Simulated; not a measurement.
# P_C in SiC (F-43m), charge +1, part 2 of 2

How does the lattice of SiC (F-43m) respond to P_C at charge +1, and which states lie at the filling edge? The model is a cell of 54 host atoms with 1 C taken out and 1 P put in.

Plane-wave PAW DFT, r2SCAN; relaxation and single points of a defect supercell at fixed charge in a uniform background.

So far: Set-up; Relaxation, r2SCAN.

## Step 3: Levels and charges at this geometry

Level of this step: plane-wave PAW DFT, r2SCAN; single point of a charged defect supercell on the structure relaxed with r2SCAN; PAW set soft_1.

This run also reports how far each state near the gap is spread.

qp1.point/input.yaml reads:

```yaml
crystal:
  checkpoint: "../qp1.relax.run"
  host: checkpoint
total_charge: 1
basis:
  ecutwfc: 500
  xc_grid: 2
hamiltonian:
  xc: r2scan
  pseudopotentials: { kind: paw, paw: { folder: soft_1 } }
kpoints:
  mp_grid: { grid: [2, 2, 2], shift: [0.5, 0.5, 0.5] }
scf:
  occupations: { method: fixed }
  max_iter: 60
output:
  forces: true
  eigenvalues: true
  charged_corrections:
    epsilon: 7.06
    static_epsilon: 10.43
    defect_position: [0.416667, 0.416667, 0.416667]
  eigenstates: { localisation: true }
  populations: true
  band_densities: [{ bands: [v1, v1] }, { bands: [c1, c1] }]
  write_density: true
  write_potential: true
  volumetric_format: npy
checkpoint:
  read: "../qp1.relax.run"
  write: "../qp1.point.run"
  compress: false
  write_wavefunctions: false
  write_every: 100000
```

Launch:

```sh
$ dft run input.yaml --threads 4 --pin off --max-ram 7536MiB --backend cpu --events-out ev --progress --plain --runs-dir out
```

Numbers of over 12 decimals in the logs are rounded to 6 here.

The program printed:

```text
[...]
Warning: at least one further symmetry operation maps every atom of the structure, as the run holds it, onto an atom to within 3.61e-5 (fractional), and is not used: no operation is sought that the atoms, as the run holds them, miss by more than 2.00e-5, [...]
crystal.checkpoint: the structure is that of <dir>, a `relax` run, at its step 5: its result, under r2scan at a charge of 1 e; 54 atoms read, 0 with a starting moment; crystal.structure_sha256 for this input is
[...]
Crystal: 54 atoms, lattice volume = 558.142 Å³
Basis set: ecut = 500 eV, 14163 PW (Γ), exchange–correlation on 144×144×144 points (8 copies of the dense FFT grid, shifted against one another)
Bands: 162, of which v1, the nominal top of the filled ones, is band 108 counted from 1 (107 counted from 0)
Symmetry: 1 space group operations
[...]
k-points: 4 of 8 (time reversal used)
[...]
SCF iter   1: F=—  HF=-24582.311987 eV  |F-HF|=—  |Δ(HF+E_count)|=         —  Δρ=2.63e-6  dr2=2.99e-8  dr2_τ=6.25e-10  ethr=4.38e-11  ⟨swp⟩=3.0  Hψ=1523  notcnv=0
[...]
SCF iter   2: F=-24582.311987 eV  HF=-24582.311987 eV  |F-HF|=6.49e-9  |Δ(HF+E_count)|=   1.12e-8  Δρ=1.67e-6  dr2=1.21e-8  dr2_τ=2.02e-10  ethr=1.39e-11  ⟨swp⟩=8.0  Hψ=3343  notcnv=0
SCF 1 converged in 2 iterations: F = -24582.311987 eV  dr2 = 1.21e-8
[...]
SCF converged after 2 iterations
Free energy (F): -24582.311987 eV
[...]
Internal energy: -24582.311987 eV  (E = F + TS)
E sigma→0 (E₀):  -24582.311987 eV
Fermi energy:    9.486119 eV
[...]
--- Forces (eV/Å), atoms counted from 1 ---
  atom   1  Si     0.00135196     0.00112361     0.00134881
  atom   2  C     -0.00193214    -0.00038376    -0.00152909
  [... 19 atoms left out ...]
  atom  22  C     -0.00104788    -0.00064359    -0.00201373
  [... 3 atoms left out ...]
  atom  26  C     -0.00175905    -0.00276627    -0.00166609
  atom  27  Si    -0.00353947    -0.00423192    -0.00279870
  atom  28  P      0.00333898     0.00259526     0.00260811
  atom  29  Si    -0.00090932    -0.00057210    -0.00081295
  [... 2 atoms left out ...]
  atom  32  C      0.00119958    -0.00075810     0.00137373
  atom  33  Si    -0.00028832    -0.00021326    -0.00116560
  [... 6 atoms left out ...]
  atom  40  C      0.00035114     0.00049597     0.00008575
  [... 3 atoms left out ...]
  atom  44  C     -0.00179877     0.00054037     0.00095093
  atom  45  Si     0.00003143    -0.00116623    -0.00145508
  [... 9 atoms left out ...]
  max |Σ_I F_I| component: 2.41e-3 eV/Å
--- Charged-cell corrections in eV (Makov–Payne, q = +1.000 e, ε = 7.060 of the electrons, 10.430 with the ions) ---
[...]
E_corr1          = +0.357746  (monopole, q²α_M/2εL)
  F Makov-Payne    = n/a  (the rows are of the electrons' constant alone; dft place-levels tells what screens the charge)
[...]
--- Band table (eV) ---
[...]
[... further k-points left out ...]
--- Löwdin populations: 54 sites ---
  site symbol       q [e]
     0     Si      2.9353
     1      C      4.9672
  [... 19 atoms left out ...]
    21      C      4.9657
  [... 3 atoms left out ...]
    25      C      4.9657
    26     Si      3.0631
    27      P      5.0342
    28     Si      3.0630
  [... 2 atoms left out ...]
    31      C      4.9666
    32     Si      3.0630
  [... 6 atoms left out ...]
    39      C      4.9666
  [... 3 atoms left out ...]
    43      C      4.9666
    44     Si      3.0630
  [... 9 atoms left out ...]
  spilling = 0.010298 (of n_electrons = 216.000000)
--- Band densities, each state counted as filled ---
  window                                       electrons  max residual (eV)  cut levels
  bands: [v1, v1]                               2.000000             3.4e-9           1
  bands: [c1, c1]                               2.000000             2.2e-5           0
```

Wall time 12 s (4 threads of Intel Xeon 6975P-C (Granite Rapids), shared host); peak memory 2.4 GiB; 41 s of CPU time.

States next to the filling edge at the first k-point, on the run's own zero (eigenstates.tsv). The participation number counts the atoms that a state is spread over, of 54; bands count from 0.

```csv
spin,band,energy (eV),occupation,participation,largest share on,share
both,102,8.720,2.00,32.9,C50,0.08
both,103,8.838,2.00,34.4,P28,0.07
both,104,8.984,2.00,34.2,P28,0.07
both,105,8.984,2.00,34.2,P28,0.07
both,106,9.486,2.00,37.5,P28,0.05
both,107,9.486,2.00,37.5,P28,0.05
both,108,12.195,0.00,46.2,Si27,0.05
both,109,12.315,0.00,48.5,Si33,0.04
both,110,12.315,0.00,48.5,Si29,0.04
both,111,13.032,0.00,43.7,P28,0.05
both,112,13.032,0.00,43.7,P28,0.05
```

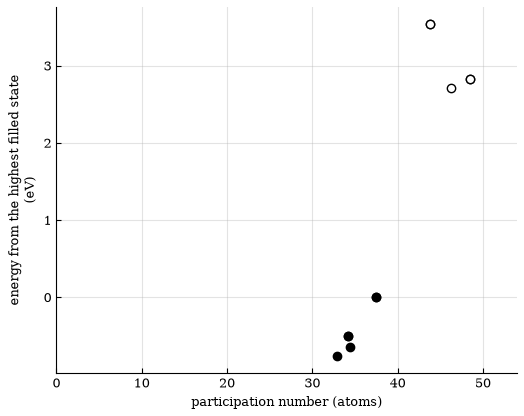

States next to the filling edge at the first k-point: energy against spread. Filled marks are occupied, open marks empty.

Under r2SCAN at the first k-point of a 2×2×2 shifted mesh, the highest filled state is spread over 38 of 54 atoms, and the lowest empty one, 2.71 eV above it, is spread over 46 of 54 atoms.

Valence electrons by atom (Löwdin), nearest atoms first, with the excess over far atoms of the same element, which can also hold differences between inequivalent host sites (the log counts sites from 0):

```
atom  distance from the centre (Å)  electrons  excess
 P28                          0.00      5.034       -
Si45                          2.12      3.063   0.130
Si27                          2.12      3.063   0.130
Si33                          2.13      3.063   0.130
Si29                          2.13      3.063   0.130
 C26                          3.11      4.966   0.002
 C44                          3.11      4.967   0.003
 C22                          3.11      4.966   0.002
```

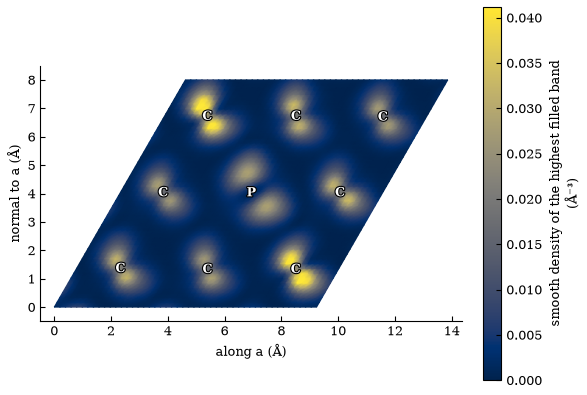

Smooth density of the highest filled band in the ac plane at fractional y = 0.417, through the centre, with atoms of C and P within 0.45 Å of it.

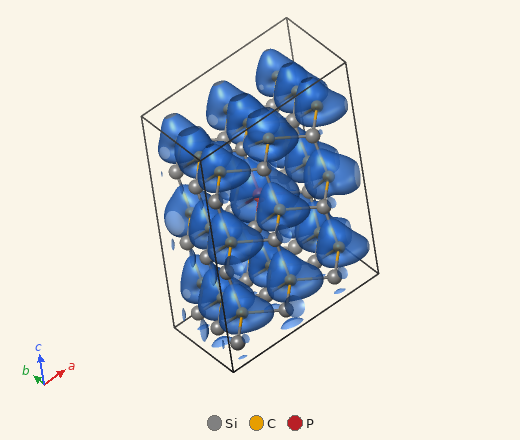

Surface of smooth density of the highest filled band = 0.0058 Å⁻³, which holds about 70 % of the integral of its size.

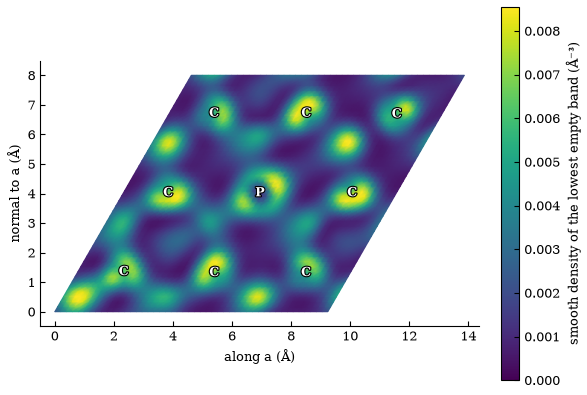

Smooth density of the lowest empty band in the ac plane at fractional y = 0.417, through the centre, with atoms of C and P within 0.45 Å of it.

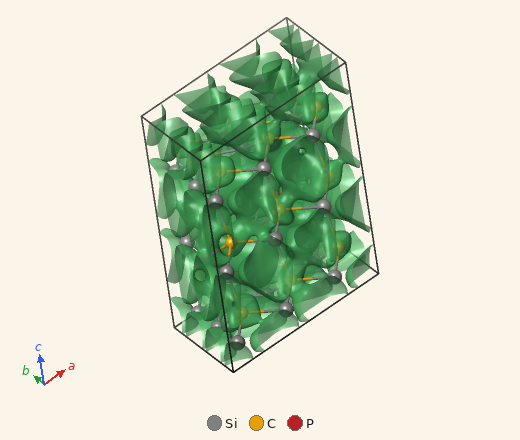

Surface of smooth density of the lowest empty band = 0.0036 Å⁻³, which holds about 70 % of the integral of its size.

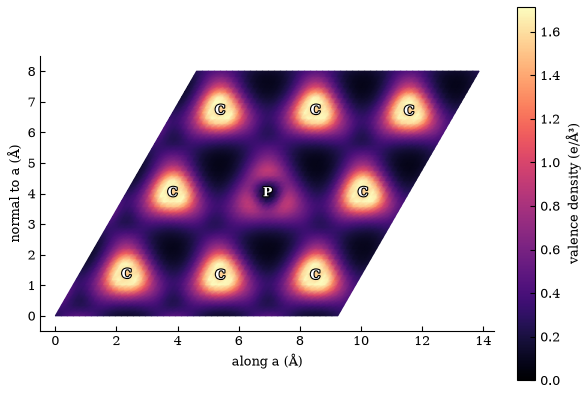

Valence density in the ac plane at fractional y = 0.417, through the centre, with atoms of C and P within 0.45 Å of it. It is the smooth field of the valence electrons, not physical close to the nuclei.

From the caveats of place-levels on the r2SCAN run of this state at a 2×2×2 shifted mesh, each cut to its opening words:

- charge +1: it parts from the run at its places by a charge that spreads by about 2.8 Å along one vector (1.3 Å or more is wide), by its potential at epsilon 7.06, taken [...]

## Step 4: What came out

```yaml
charge: +1
total_moment: none, the run has no spin polarisation
energy_gained_in_the_first_finished_relaxation_of_this_state_as_set_up: 5.19 eV, from the randomly displaced start
largest_displacement_from_the_ideal_sites: 0.24 Å
neighbours_of_p28: Si 2.12, Si 2.12, Si 2.12, Si 2.12, C 3.11, C 3.11, C 3.11, C 3.11, C 3.11, C 3.11, C 3.11, C 3.11, C 3.11, C 3.11 Å
move_of_p28_off_its_site: 0.00 Å
highest_filled_state_at_the_first_k_point: spread over 38 of 54 atoms
lowest_empty_state_at_the_first_k_point: 2.71 eV above it, spread over 46 of 54 atoms
```

In words: At charge +1 the cell relaxes by 5.19 eV from its start (a figure that depends in part on that start) in its first finished relaxation; after the last one (r2SCAN) atoms stand up to 0.24 Å from the ideal sites; at the first k-point the highest filled state is spread over 38 of 54 atoms and the lowest empty one lies 2.71 eV above it. place-levels (r2SCAN) holds charge +1 at 0 μB, and puts (+1/0) at 1.77 eV (with band filling) (no change of the lowest state) above the valence top, with a gap of 1.71 eV. The energy fell by 5.186 eV from the randomly displaced start; against the sites as typed, Si27 ends farthest off, by 0.24 Å, once the mean shift is taken out. Against a neutral run at the same places, place-levels reads the difference in charge as wide (2.75 Å where it is widest against the cell, wide from 1.31 Å); the carrier so read can be that of either run. Keep in mind: r2SCAN makes the gap too small and tends to spread out bound carriers.

[Logs are printed without paths, hosts, clocks, repeated set-up lines and the standing remarks that a program may print on its own settings, such as how far it seeks lower states.]

[Hosts, paths, dates, database ids (printed as entryN), source tags and the programs' standing remarks are cut or masked in the printed files.]

[A defect's name tells the site on which it was built; relaxed atoms can leave that site.]

[For some hosts the program warned that the k-mesh of the response run may be too coarse for force constants and the static dielectric constant; such warnings are not shown here.]
